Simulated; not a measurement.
# Sb seen along its three axes

Sb in the orthorhombic space group Cmcm; a = 3.169 Å, b = 8.579 Å and c = 4.236 Å. Cell and atoms were relaxed with PBEsol.

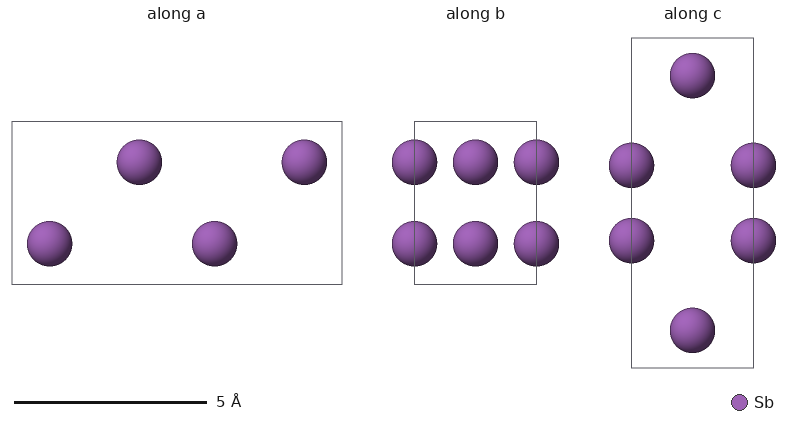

All three outlines are rectangles: b and c (8.58 by 4.24 Å) down a, a and c (3.17 by 4.24 Å) down b and a and b (3.17 by 8.58 Å) down c.

Atoms that lie behind one another merge in such a view: the 6 balls drawn show at 4 places down a, 6 places down b and 6 places down c.

This is not the usual form of Sb, which has the space group R3̄m.

The run (cell relaxation, PBEsol, Sb, 4 atoms, k-mesh 12×10×6, cutoff 420 eV) took 2.2 min on 4 threads of Arm Neoverse V1, shared host.
